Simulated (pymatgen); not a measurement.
# Diffraction lines of CrFeAs

CrFeAs is hexagonal, space group P6̄2m (No. 189). The X-ray powder pattern was calculated from the crystal structure from 5° to 70° for Cu Kα₁ radiation (1.5406 Å) (kinematic theory, neutral, spherical atoms, the atoms at rest). Lines under 0.5 % of the strongest are left out.

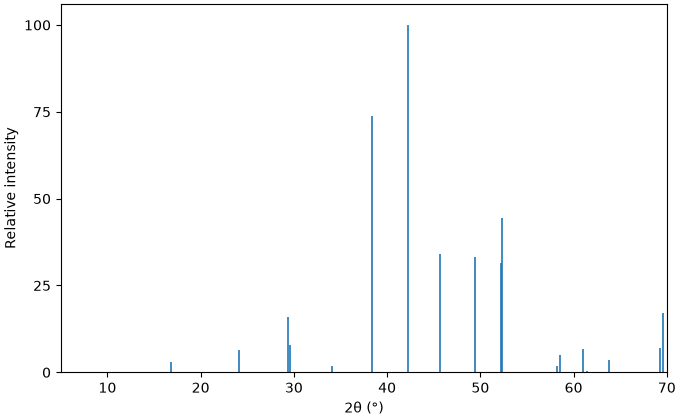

**Where would the line at 52.27° stand with Cr Kα radiation (2.291 Å)?** The spacing stays at 1.749 Å, so sin θ = 2.291 / (2 × 1.749) = 0.6549 and 2θ = 81.9°.

**What d belongs to the highest line, at 2θ = 42.20°?** d = λ / (2 sin θ) = 1.5406 / (2 × sin 21.100°) = 2.140 Å; the planes are (201).

**(210) stands at 45.63° and (002) at 49.44°. What are a and c of this hexagonal cell?** (210) gives a = d√(4(h² + hk + k²)/3) = 1.987 × 3.055 = 6.07 Å; (002) gives c = 2d = 2 × 1.842 = 3.68 Å.

The run (pymatgen, X-ray powder pattern, CrFeAs) took 1.2 s on 1 thread of Arm Neoverse V2, shared host.
